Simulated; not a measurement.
# Magnetic order of Co against temperature

Cobalt (Co) in the hexagonal space group P6₃/mmc, a = 2.507 Å and c = 4.070 Å. Exchange couplings were computed with PBE (a plane-wave cutoff of 420 eV and 14 × 14 × 8 k-points), in the ferromagnetic state. A classical Heisenberg model with these couplings (pairs out to 7.5 Å, 512 spins in a periodic cell) was then sampled by Monte Carlo. The order parameter is 1 when all spins follow the pattern of the state that the couplings come from.

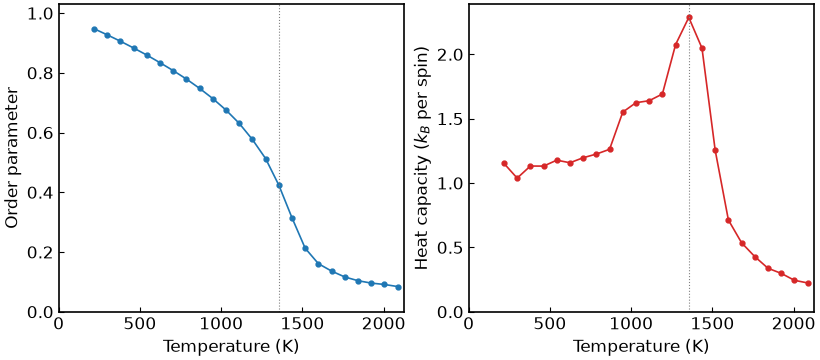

The heat capacity is highest at 1355 K, and the order parameter falls through one half at 1286 K. Mean-field theory with the same couplings gives 1814 K, 34 % more: it leaves out fluctuations, and the small cell moves the peak down by a few per cent too. In experiment too, the crystal is a ferromagnet.

Run time: 2.5 min on 4 threads of Intel Xeon Platinum 8581C at 2.10GHz (Emerald Rapids), shared host (SCF, exchange couplings and bands, from a saved state, PBE, spin-polarised, Co, 2 atoms, k-mesh 14×14×8, cutoff 420 eV). The earlier runs whose files it reads are not counted.
